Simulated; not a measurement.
# ZrB: phonons at three volumes

ZrB, cubic, space group Fm3̄m (No. 225); a = 4.863 Å. Phonons computed with PBEsol in the unnamed code at this volume V and at 0.97 and 1.03 V.

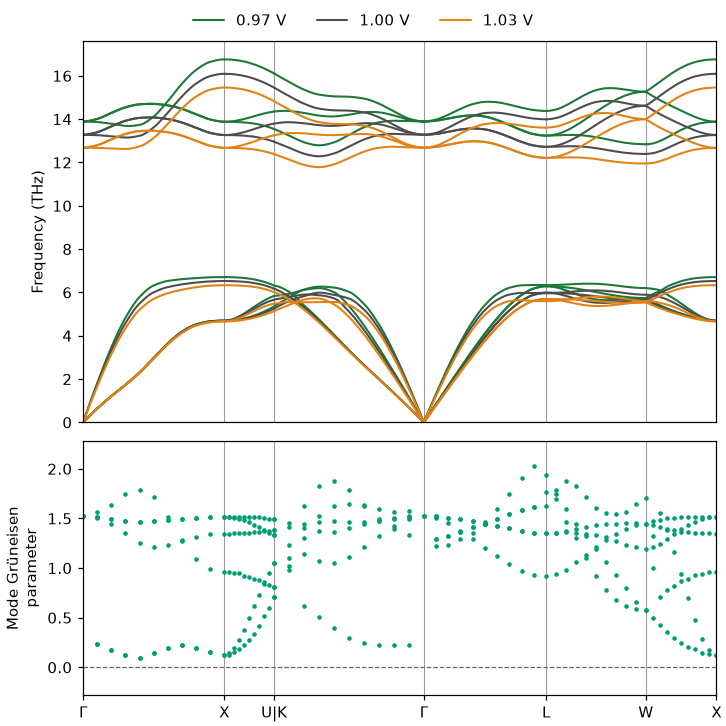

From 97 to 103 % of the volume the highest frequency goes from 16.76 THz to 15.46 THz. Every branch softens as the crystal expands. The lower panel gives the mode Grüneisen parameters, −d ln ω / d ln V, one dot for each branch and wavevector. Their median on this path is 1.36.

Measured cost of this study's runs, whether or not they are used above (unnamed code, PBEsol, ZrB, 2 atoms, cutoff 420 eV), all on 4 threads of Arm Neoverse V2, shared host:

| run | k-mesh | q-mesh | runs | wall time |
| --- | --- | --- | --- | --- |
| SCF | 6×6×6 | – | 1 | 0.29 s |
| cell relaxation | 8×8×8 | – | 1 | 1 s |
| cell relaxation | 14×14×14 | – | 1 | 2.2 s |
| cell relaxation | 16×16×16 | – | 1 | 1.5 s |
| DFPT phonons | 16×16×16 | – | 1 | 6.2 s |
| DFPT phonons | 16×16×16 | 4×4×4 | 3 | 3 to 3.1 min each |
| SCF | 16×16×16 | – | 2 | 0.69 s each |
